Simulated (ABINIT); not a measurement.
# RbCl: infrared lines

RbCl, cubic, space group Fm3̄m (No. 225); a = 6.378 Å. The modes were computed with LDA in ABINIT (a plane-wave cutoff of 653 eV and 4 × 4 × 4 k-points), at the computed lattice constants. Each line is drawn with a width of 4 cm⁻¹, chosen for the plot; the lines are those of transverse modes, and the longitudinal ones of polar modes lie higher.

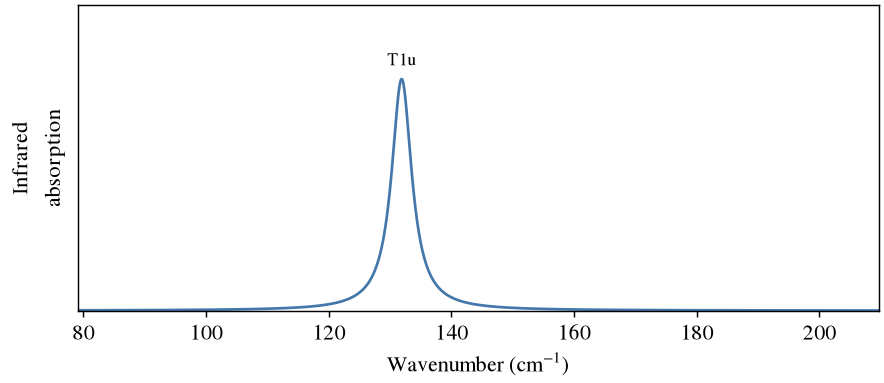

With two atoms in the primitive cell there are 3 optical modes. The two transverse ones lie at 131.9 cm⁻¹; the longitudinal one is lifted by its electric field. No mode appears in both spectra, as must be in a crystal with inversion symmetry. The vibrations raise the dielectric constant from 2.52 (electrons alone) to 4.85. By the Lyddane–Sachs–Teller relation the longitudinal partner of the single infrared mode then lies at 183 cm⁻¹.

Measured cost of this study's runs, whether or not they are used above (ABINIT, LDA, RbCl, 2 atoms, k-mesh 4×4×4, cutoff 24 Ha), on shared hosts:

| run | hardware | wall time |
| --- | --- | --- |
| single point | 2 MPI ranks of Arm Neoverse N1 | 11 s |
| zone-centre linear response | 2 MPI ranks of Arm Neoverse N1 | 11 min |
| zone-centre analysis | 1 thread of Arm Neoverse N1 | 1.6 s |

Each time is that of one step. Some steps read the files of earlier runs, which need not all be listed here.
